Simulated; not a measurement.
# Relaxation around a Mg interstitial in SnO₂

A Mg interstitial in SnO₂, a crystal with space group P4₂/mnm: charge state +1, in a supercell of 73 atoms whose total spin moment was set to 1 μB. The atoms were relaxed with r²SCAN.

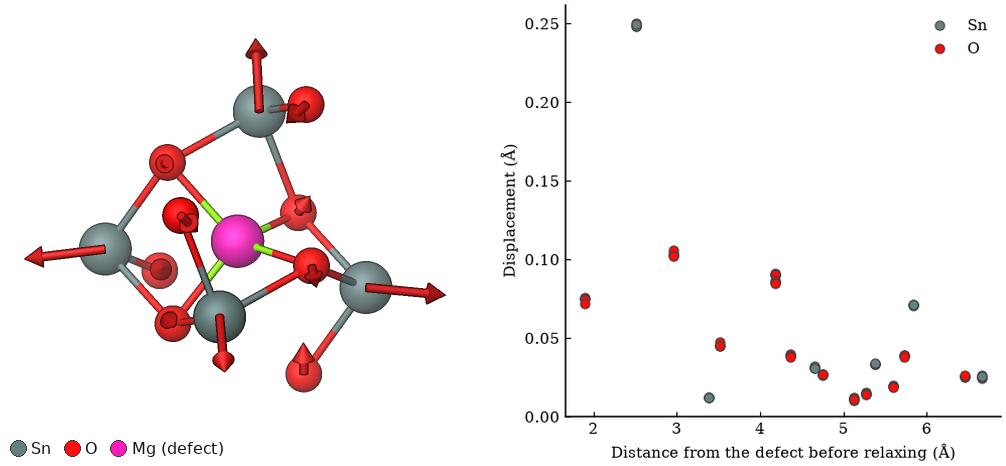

Left: the surroundings of the defect before relaxing, with arrows 6 times as long as the displacements. Right: how far each other atom moves.

The nearest neighbours of the Mg atom are four O. Their distance from it stays at 1.91 Å. Most of their motion is sideways. The largest displacement of another atom is 0.25 Å; beyond 4.8 Å, half the shortest distance between a defect and its periodic image, no atom moves by more than 0.08 Å.

Cost of the run (relaxation of atoms, r2SCAN, spin-polarised, MgSn24O48, 73 atoms, charge +1, k-mesh 1×1×1, cutoff 500 eV): 7.5 min of wall time on 4 threads of Arm Neoverse V1, shared host.
